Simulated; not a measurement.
# ZrO2 (P2_1/c): the host for defect calculations, part 2 of 2

Before any defect goes in: ZrO2 (P2_1/c) at rest, and how it screens a charge.

Plane-wave PAW DFT, PBEsol; relaxation of the host's cell and atoms; PAW set soft_1 (the session's first sound run).

So far. Step 3 (Dielectric tensors of the host): The principal values of the electronic dielectric tensor are 5.00, 5.46 and 5.47. The principal values of the static dielectric tensor are 16.87, 21.49 and 23.57.

## (4) Defect free supercell relaxed in its symmetry

This step: plane-wave PAW DFT, PBEsol; relaxation of the defect-free supercell in its symmetry; PAW set soft_1.

System of this step: ZrO2 (P2_1/c). The cell holds 96 atoms: 32 Zr and 64 O. Cell: a = 10.256 Å, b = 10.422 Å, c = 10.592 Å, α = 90.0°, β = 99.6°, γ = 90.0°.

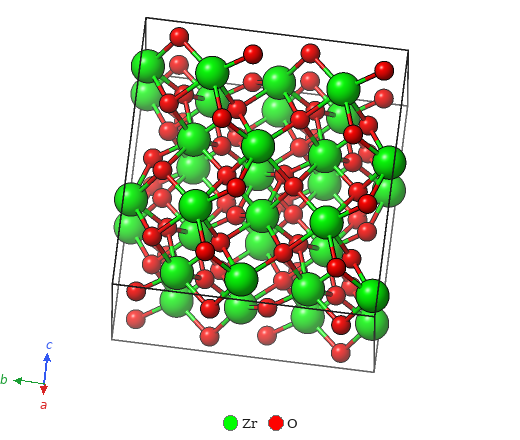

The cell of this step (zirconium green, oxygen red).

Contents of pristine.symmetric/input.yaml:

```yaml
crystal:
  lattice:
    - [10.2558166326, 0.0, -0.0142250002]
    - [0.0, 10.4224558418, 0.0]
    - [-1.7533992534, 0.0, 10.4458632085]
  atoms:
    - { symbol: Zr, position: [0.3614241131, 0.478364186, 0.3952631657] }
    - { symbol: Zr, position: [0.3614241131, 0.271635814, 0.1452631656] }
    - { symbol: Zr, position: [0.1385758869, 0.228364186, 0.3547368343] }
    - { symbol: Zr, position: [0.1385758869, 0.021635814, 0.1047368344] }
    - { symbol: O, position: [0.0349890657, 0.0817622649, 0.4206735136] }
    - { symbol: O, position: [0.0349890657, 0.1682377351, 0.1706735136] }
    - { symbol: O, position: [0.2756693928, 0.1288590222, 0.0102436683] }
    - { symbol: O, position: [0.2243306072, 0.3788590222, 0.2397563318] }
    - { symbol: O, position: [0.2756693928, 0.1211409778, 0.2602436682] }
    - { symbol: O, position: [0.2243306072, 0.3711409778, 0.4897563318] }
    - { symbol: O, position: [0.4650109343, 0.3317622649, 0.3293264864] }
    - { symbol: O, position: [0.4650109343, 0.4182377351, 0.0793264864] }
    - { symbol: Zr, position: [0.3614241131, 0.478364186, 0.8952631656] }
    - { symbol: Zr, position: [0.3614241131, 0.271635814, 0.6452631656] }
    - { symbol: Zr, position: [0.1385758869, 0.228364186, 0.8547368343] }
    - { symbol: Zr, position: [0.1385758869, 0.021635814, 0.6047368344] }
    - { symbol: O, position: [0.0349890657, 0.0817622649, 0.9206735136] }
    - { symbol: O, position: [0.0349890657, 0.1682377351, 0.6706735135] }
    - { symbol: O, position: [0.2756693928, 0.1288590222, 0.5102436682] }
    - { symbol: O, position: [0.2243306072, 0.3788590222, 0.7397563318] }
    - { symbol: O, position: [0.2756693928, 0.1211409778, 0.7602436682] }
    - { symbol: O, position: [0.2243306072, 0.3711409778, 0.9897563318] }
    - { symbol: O, position: [0.4650109343, 0.3317622649, 0.8293264865] }
    - { symbol: O, position: [0.4650109343, 0.4182377351, 0.5793264864] }
    - { symbol: Zr, position: [0.3614241131, 0.978364186, 0.3952631657] }
    - { symbol: Zr, position: [0.3614241131, 0.771635814, 0.1452631656] }
    - { symbol: Zr, position: [0.1385758869, 0.728364186, 0.3547368343] }
    - { symbol: Zr, position: [0.1385758869, 0.521635814, 0.1047368344] }
    - { symbol: O, position: [0.0349890657, 0.5817622649, 0.4206735136] }
    - { symbol: O, position: [0.0349890657, 0.6682377351, 0.1706735136] }
[... 60 atom lines left out ...]
    - { symbol: O, position: [0.7756693928, 0.6288590222, 0.5102436682] }
    - { symbol: O, position: [0.7243306072, 0.8788590222, 0.7397563318] }
    - { symbol: O, position: [0.7756693928, 0.6211409778, 0.7602436682] }
    - { symbol: O, position: [0.7243306072, 0.8711409778, 0.9897563318] }
    - { symbol: O, position: [0.9650109343, 0.8317622649, 0.8293264865] }
    - { symbol: O, position: [0.9650109343, 0.9182377351, 0.5793264864] }
basis:
  ecutwfc: 420
  xc_grid: 2
hamiltonian:
  xc: pbesol
  pseudopotentials: { kind: paw, paw: { folder: soft_1 }, xc_functional: pbe }
kpoints:
  mp_grid: { grid: [1, 1, 1] }
scf:
  occupations: { method: fermi_dirac, width: 0.01 }
  max_iter: 100
  lower_state_search: "off"
output:
  forces: true
relax:
  f_tol: 0.015
  max_steps: 60
  escape_saddle: false
checkpoint:
  write: "../pristine.symmetric.run"
  compress: false
  write_wavefunctions: false
  write_every: 100000
```

Started as:

```console
dft run input.yaml --threads 32 --pin off --max-ram 84787MiB --backend cuda --events-out ev --progress --plain --runs-dir out --max-vram 78GiB
```

Numbers of over 12 decimals in the logs are rounded to 6 here.

Log:

```text
[...]
device memory: the entry about to start is reckoned to put 3.7 GiB on a device that reports 174.1 GiB free (of which the cap on the GPU budget leaves the run 78.0 GiB)
GPU FFT provider: cuFFT
GPU libraries: cuBLAS 13.8.1, cuFFT 12.4.0, cuSOLVER 12.3.2
GPU matrix products: emulated (plane waves: as basis.precision tells), large ones in fixed point in workspaces of 1.00 GiB
Crystal: 96 atoms, lattice volume = 1116.307 Å³
Basis set: ecut = 420 eV, 21833 PW (Γ), exchange–correlation on 144×144×144 points (8 copies of the dense FFT grid, shifted against one another)
Bands: 480, of which v1, the nominal top of the filled ones, is band 384 counted from 1 (383 counted from 0)
Symmetry: 32 space group operations
[...]
k-points: 1
[...]
GPU buffer pool allocated for 373248 grid points (all kernels)
GPU transforms: local potential and band sums: pruned to the plane-wave sphere, on 72×72×72
[...]
SCF iter   1: F=—  HF=-168188.908416 eV  |Δ(HF+E_count)|=         —  Δρ=5.21e-2  dr2=2.77e1  Hψ=1729
[...]
SCF iter   9: F=-168185.457623 eV  HF=-168185.457623 eV  |Δ(HF+E_count)|=   1.11e-5  Δρ=4.83e-6  dr2=2.88e-7  Hψ=1438
SCF 1 converged in 9 iterations: F = -168185.457623 eV  dr2 = 2.88e-7
[...]
relax step   1: F+E_penalty+E_count = -168185.45762338 eV  Δ(F+E_penalty+E_count) = +0.000e0 eV  max|allowed force component| = 1.384e-2 eV/Å  Δτ_max = 0.0000 Å  (9 SCF iters, dr2 threshold 5.63e-6 eV, accepted)
[...]
SCF iter   3: F=-168185.457623 eV  HF=-168185.457623 eV  |Δ(HF+E_count)|=   1.15e-7  Δρ=2.12e-6  dr2=4.31e-8  Hψ=1252
SCF 2 converged in 3 iterations: F = -168185.457623 eV  dr2 = 4.31e-8
relax step   2: F+E_penalty+E_count = -168185.45762342 eV  Δ(F+E_penalty+E_count) = -3.848e-8 eV  max|allowed force component| = 1.384e-2 eV/Å  Δτ_max = 0.0000 Å  (3 SCF iters, accepted)
SCF converged after 3 iterations
Free energy (F): -168185.457623 eV
[...]
Internal energy: -168185.457623 eV  (E = F + TS)
E sigma→0 (E₀):  -168185.457623 eV
Fermi energy:    12.244474 eV
[...]
--- Forces (eV/Å), atoms counted from 1 ---
  atom   1  Zr     0.01168384    -0.01383824     0.00984168
  atom   2  Zr     0.01168384     0.01383824     0.00984168
  atom   3  Zr    -0.01168384    -0.01383824    -0.00984168
  atom   4  Zr    -0.01168384     0.01383824    -0.00984168
  atom   5  O      0.00043025    -0.00131157     0.01136325
  atom   6  O      0.00043025     0.00131157     0.01136325
  [... 90 more lines of this table ...]
  max |Σ_I F_I| component: 1.11e-17 eV/Å
--- Relaxed structure (2 steps of the walk, 2 accepted, 0 SCFs on fresh bases) ---
  F+E_penalty+E_count = -168185.45762342 eV   max|allowed force component| = 1.384e-2 eV/Å
  atoms:
    - { symbol: Zr, position: [0.3614241131, 0.478364, 0.395263] }
    - { symbol: Zr, position: [0.361424, 0.271635814, 0.145263] }
    - { symbol: Zr, position: [0.1385758869, 0.228364, 0.354737] }
    - { symbol: Zr, position: [0.138576, 0.021636, 0.104737] }
    - { symbol: O, position: [0.0349890657, 0.081762, 0.420674] }
    - { symbol: O, position: [0.0349890657, 0.168238, 0.170674] }
  [... 90 more lines of this table ...]
```

The job ended after 1.8 s (1 × NVIDIA GB200 with 32 threads of Arm Neoverse V2, shared host; peak memory 1.2 GiB).

Hardly anything moved in the relaxation; the energy changed by under 0.2 meV an atom.

## (5) Defect free supercell relaxed from displaced atoms

This step: plane-wave PAW DFT, PBEsol; relaxation of the defect-free supercell from random displacements, a test of the host's stability; PAW set soft_1.

pristine.rattled/input.yaml, as its differences from pristine.symmetric/input.yaml of step 4:

```diff
@@ -59,6 +59,6 @@
   f_tol: 0.015
-  max_steps: 60
-  escape_saddle: false
+  max_steps: 120
+  random_displacement: { amplitude: 0.06, seed: 359 }
 checkpoint:
-  write: "../pristine.symmetric.run"
+  write: "../pristine.rattled.run"
   compress: false
```

Log:

```text
[...]
Crystal: 96 atoms, lattice volume = 1116.307 Å³
Basis set: ecut = 420 eV, 21833 PW (Γ), exchange–correlation on 144×144×144 points (8 copies of the dense FFT grid, shifted against one another)
Bands: 480, of which v1, the nominal top of the filled ones, is band 384 counted from 1 (383 counted from 0)
Symmetry: 1 space group operations
k-points: 1
[...]
SCF iter   1: F=—  HF=-168186.943884 eV  |Δ(HF+E_count)|=         —  Δρ=5.29e-2  dr2=2.91e1  Hψ=1724
[...]
SCF iter   2: F=—  HF=-168184.114599 eV  |Δ(HF+E_count)|=    2.83e0  Δρ=3.11e-2  dr2=9.63e0  Hψ=780
[...]
SCF iter  10: F=-168182.933666 eV  HF=-168182.933666 eV  |Δ(HF+E_count)|=   4.61e-7  Δρ=6.91e-6  dr2=5.59e-7  Hψ=1255
SCF 1 converged in 10 iterations: F = -168182.933666 eV  dr2 = 5.59e-7
[...]
relax step   1: F+E_penalty+E_count = -168182.93366607 eV  Δ(F+E_penalty+E_count) = +0.000e0 eV  max|allowed force component| = 1.949e0 eV/Å  Δτ_max = 0.0000 Å  (10 SCF iters, dr2 threshold 5.63e-6 eV, accepted)
[...]
relax step   2: F+E_penalty+E_count = -168184.64610411 eV  Δ(F+E_penalty+E_count) = -1.712e0 eV  max|allowed force component| = 9.668e-1 eV/Å  Δτ_max = 0.1220 Å  (6 SCF iters, dr2 threshold 1.00e-4 eV, accepted)
relax step   3: F+E_penalty+E_count = -168185.45532216 eV  Δ(F+E_penalty+E_count) = -8.092e-1 eV  max|allowed force component| = 4.369e-2 eV/Å  Δτ_max = 0.0830 Å  (6 SCF iters, dr2 threshold 5.84e-5 eV, accepted)
relax step   4: F+E_penalty+E_count = -168185.45533768 eV  Δ(F+E_penalty+E_count) = -1.552e-5 eV  max|allowed force component| = 4.377e-2 eV/Å  Δτ_max = 0.0000 Å  (4 SCF iters, accepted)
[...]
SCF iter   1: F=—  HF=-168185.455135 eV  |Δ(HF+E_count)|=         —  Δρ=5.35e-4  dr2=2.09e-3  Hψ=824
[...]
SCF iter   2: F=—  HF=-168185.454878 eV  |Δ(HF+E_count)|=   2.57e-4  Δρ=2.86e-4  dr2=5.70e-4  Hψ=552
[...]
SCF iter   7: F=-168185.458827 eV  HF=-168185.458827 eV  |Δ(HF+E_count)|=   2.62e-8  Δρ=1.08e-6  dr2=1.21e-8  Hψ=1318
SCF 5 converged in 7 iterations: F = -168185.458827 eV  dr2 = 1.21e-8
[...]
relax step   5: F+E_penalty+E_count = -168185.45882741 eV  Δ(F+E_penalty+E_count) = -3.490e-3 eV  max|allowed force component| = 3.099e-3 eV/Å  Δτ_max = 0.0124 Å  (7 SCF iters, accepted)
SCF converged after 7 iterations
Free energy (F): -168185.458827 eV
[...]
Internal energy: -168185.458827 eV  (E = F + TS)
E sigma→0 (E₀):  -168185.458827 eV
Fermi energy:    12.244989 eV
[...]
--- Forces (eV/Å), atoms counted from 1 ---
  atom   1  Zr     0.00137390    -0.00173739    -0.00028374
  atom   2  Zr    -0.00127120     0.00244175     0.00074420
  atom   3  Zr     0.00010338     0.00217131     0.00024966
  atom   4  Zr    -0.00059877    -0.00019981     0.00052421
  atom   5  O     -0.00131877    -0.00151904    -0.00089007
  atom   6  O      0.00192042    -0.00089354    -0.00068814
  [... 90 more lines of this table ...]
  max |Σ_I F_I| component: 2.22e-5 eV/Å
--- Relaxed structure (5 steps of the walk, 5 accepted, 0 SCFs on fresh bases) ---
  F+E_penalty+E_count = -168185.45882741 eV   max|allowed force component| = 3.099e-3 eV/Å
  atoms:
    - { symbol: Zr, position: [0.361465, 0.478285, 0.395343] }
    - { symbol: Zr, position: [0.361509, 0.271843, 0.145331] }
    - { symbol: Zr, position: [0.138613, 0.228265, 0.354799] }
    - { symbol: Zr, position: [0.138611, 0.021854, 0.104789] }
    - { symbol: O, position: [0.034816, 0.082305, 0.421222] }
    - { symbol: O, position: [0.034795, 0.167821, 0.171234] }
  [... 90 more lines of this table ...]
```

Elapsed: 3.6 s, on 1 × NVIDIA GB200 with 32 threads; peak memory 1.1 GiB; 12 s of CPU time.

The steps of the relaxation:

| step | energy less that of the first step (eV) | largest force component (eV/Å) |
| --- | --- | --- |
| 1 | 0.0000 | 1.9490 |
| 2 | -1.7124 | 0.9667 |
| 3 | -2.5217 | 0.0437 |
| 4 | -2.5217 | 0.0438 |
| 5 | -2.5252 | 0.0031 |

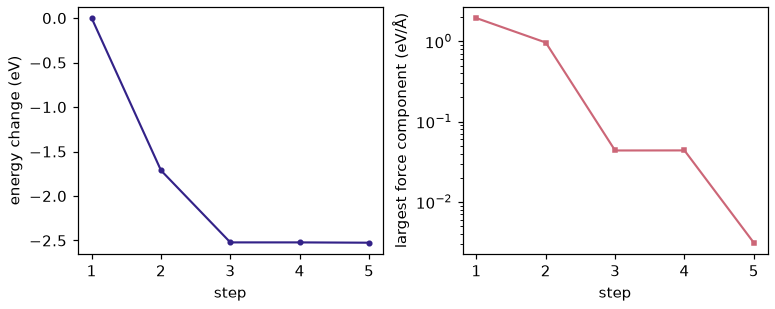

Energy and largest force along the relaxation.

The relaxation ends 26 meV an atom lower than the displaced start, with a largest force component of 0.0031 eV/Å.

## (6) Host on a dense mesh

This step: plane-wave PAW DFT, PBEsol; single point of the defect-free host, a test of the k-point sampling; PAW set soft_1.

System of this step: ZrO2 (P2_1/c). Symmetry: P2_1/c, No. 14, monoclinic system. The conventional cell has a = 5.128 Å, b = 5.211 Å, c = 5.296 Å, α = 90.00°, β = 99.61°, γ = 90.00°. Nearest to Zr lie 7 O at 2.05 to 2.25 Å. O has 3 Zr at 2.05 to 2.15 Å nearest. O has 4 Zr at 2.15 to 2.25 Å nearest. Farther neighbours and most contacts between anions are not listed.

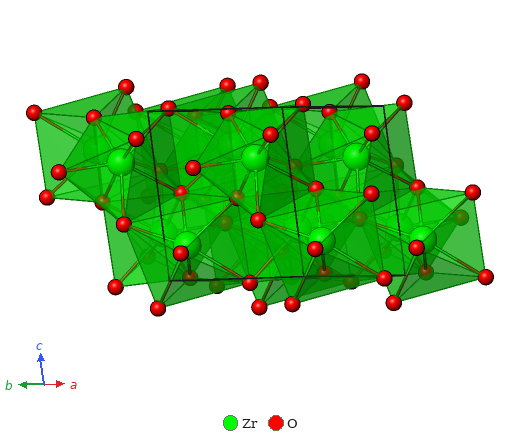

The cell of this step (zirconium green, oxygen red). 2×2×1 cells are drawn. Some periodic images of atoms are drawn too.

Contents of dense/input.yaml:

```yaml
crystal:
  lattice:
    - [5.1279083163, 0.0, -0.0071125001]
    - [0.0, 5.2112279209, 0.0]
    - [-0.8766996267, 0.0, 5.2229316043]
  atoms:
    - { symbol: Zr, position: [0.7228482262, 0.956728372, 0.7905263313] }
    - { symbol: Zr, position: [0.7228482262, 0.543271628, 0.2905263313] }
    - { symbol: Zr, position: [0.2771517738, 0.456728372, 0.7094736687] }
    - { symbol: Zr, position: [0.2771517738, 0.043271628, 0.2094736687] }
    - { symbol: O, position: [0.0699781314, 0.1635245298, 0.8413470271] }
    - { symbol: O, position: [0.0699781314, 0.3364754702, 0.3413470271] }
    - { symbol: O, position: [0.5513387855, 0.2577180443, 0.0204873365] }
    - { symbol: O, position: [0.4486612145, 0.7577180443, 0.4795126635] }
    - { symbol: O, position: [0.5513387855, 0.2422819557, 0.5204873365] }
    - { symbol: O, position: [0.4486612145, 0.7422819557, 0.9795126635] }
    - { symbol: O, position: [0.9300218686, 0.6635245298, 0.6586529729] }
    - { symbol: O, position: [0.9300218686, 0.8364754702, 0.1586529729] }
basis:
  ecutwfc: 420
  xc_grid: 2
hamiltonian:
  xc: pbesol
  pseudopotentials: { kind: paw, paw: { folder: soft_1 }, xc_functional: pbe }
kpoints:
  mp_grid: { grid: [6, 6, 6] }
scf:
  occupations: { method: fermi_dirac, width: 0.01 }
  max_iter: 100
  lower_state_search: "off"
checkpoint:
  write: "../dense.run"
  compress: false
  write_wavefunctions: false
  write_every: 100000
```

Log:

```text
[...]
GPU FFT provider: cuFFT
GPU libraries: cuBLAS 13.8.1, cuFFT 12.4.0, cuSOLVER 12.3.2
[...]
Crystal: 12 atoms, lattice volume = 139.538 Å³
Basis set: ecut = 420 eV, 2735 PW (Γ), exchange–correlation on 72×72×72 points (8 copies of the dense FFT grid, shifted against one another)
Bands: 60, of which v1, the nominal top of the filled ones, is band 48 counted from 1 (47 counted from 0)
Symmetry: 4 space group operations
[...]
k-points: 80 of 216
[...]
GPU buffer pool allocated for 46656 grid points (all kernels)
[...]
SCF iter   1: F=—  HF=-21023.644070 eV  |Δ(HF+E_count)|=         —  Δρ=5.20e-2  dr2=3.43e0  Hψ=17641
[...]
SCF iter   9: F=-21023.217648 eV  HF=-21023.217648 eV  |Δ(HF+E_count)|=   1.36e-6  Δρ=4.48e-6  dr2=3.27e-8  Hψ=13022
SCF 1 converged in 9 iterations: F = -21023.217648 eV  dr2 = 3.27e-8
[...]
SCF converged after 9 iterations
Free energy (F): -21023.217648 eV
[...]
Internal energy: -21023.217648 eV  (E = F + TS)
E sigma→0 (E₀):  -21023.217648 eV
Fermi energy:    12.242516 eV
[...]
```

Elapsed: 1.6 s, on 1 × NVIDIA GB200 with 32 threads; peak memory 1 GiB.

## (7) Defect free supercell at the zone centre

System of this step: ZrO2 (P2_1/c). The cell holds 96 atoms: 32 Zr and 64 O. Its edges and angles: a = 10.256 Å, b = 10.422 Å, c = 10.592 Å, α = 90.0°, β = 99.6°, γ = 90.0°.

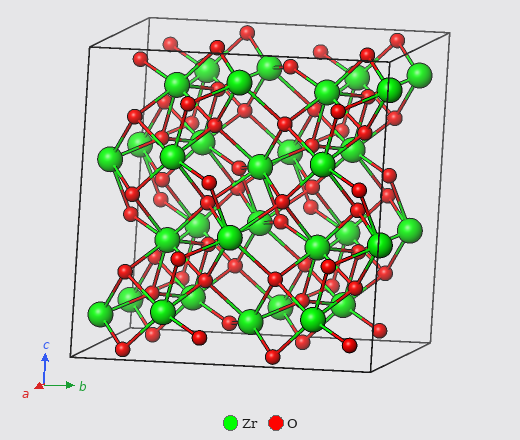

The cell of this step (zirconium green, oxygen red).

pristine.sampling_gamma/input.yaml, as its differences from pristine.rattled/input.yaml of step 5:

```diff
@@ -55,10 +55,4 @@
   lower_state_search: "off"
-output:
-  forces: true
-relax:
-  f_tol: 0.015
-  max_steps: 120
-  random_displacement: { amplitude: 0.06, seed: 359 }
 checkpoint:
-  write: "../pristine.rattled.run"
+  write: "../pristine.sampling_gamma.run"
   compress: false
```

Log:

```text
[...]
GPU FFT provider: cuFFT
GPU libraries: cuBLAS 13.8.1, cuFFT 12.4.0, cuSOLVER 12.3.2
[...]
Crystal: 96 atoms, lattice volume = 1116.307 Å³
Basis set: ecut = 420 eV, 21833 PW (Γ), exchange–correlation on 144×144×144 points (8 copies of the dense FFT grid, shifted against one another)
Bands: 480, of which v1, the nominal top of the filled ones, is band 384 counted from 1 (383 counted from 0)
Symmetry: 32 space group operations
[...]
k-points: 1
[...]
GPU buffer pool allocated for 373248 grid points (all kernels)
[...]
SCF iter   1: F=—  HF=-168188.908422 eV  |Δ(HF+E_count)|=         —  Δρ=5.21e-2  dr2=2.77e1  Hψ=1729
[...]
SCF iter  10: F=-168185.457623 eV  HF=-168185.457623 eV  |Δ(HF+E_count)|=   2.63e-7  Δρ=8.47e-7  dr2=8.34e-9  Hψ=1172
SCF 1 converged in 10 iterations: F = -168185.457623 eV  dr2 = 8.34e-9
[...]
SCF converged after 10 iterations
Free energy (F): -168185.457623 eV
[...]
Internal energy: -168185.457623 eV  (E = F + TS)
E sigma→0 (E₀):  -168185.457623 eV
Fermi energy:    12.244472 eV
[...]
```

Wall time 1.6 s (1 × NVIDIA GB200 with 32 threads); peak memory 1.1 GiB.

## (8) Results

```yaml
primitive_cell_vectors_lengths: 5.128, 5.211, 5.296 Å
electronic_dielectric_constant: principal values (5.00, 5.46, 5.47)
static_dielectric_constant: principal values (16.87, 21.49, 23.57)
gap_on_the_k_mesh_of_the_response_run_pbesol: 3.63 eV
supercell_relaxed_in_its_symmetry_less_the_displaced_and_relaxed_one: 0.001 eV
energy_an_atom_at_the_zone_centre_alone_less_that_on_the_dense_mesh: 0.003 eV
```

Step 5: The energy fell by 2.525 eV from the randomly displaced start; against the sites as typed, O84 ends farthest off, by 0.01 Å. The displaced cell ends within 0.01 eV of the symmetric one relaxed in its symmetry, so no lower structure shows in this supercell. The k-mesh can miss the band edges, so this gap is an upper bound at this level. All at zero temperature.

[Logs are printed without paths, hosts, clocks, repeated set-up lines and the standing remarks that a program may print on its own settings, such as how far it seeks lower states.]

[Hosts, paths, dates, database ids (printed as entryN), source tags and the programs' standing remarks are cut or masked in the printed files.]

[Runs of the host that timed out are not shown.]

[For some hosts the program warned that the k-mesh of the response run may be too coarse for force constants and the static dielectric constant; such warnings are not always shown.]
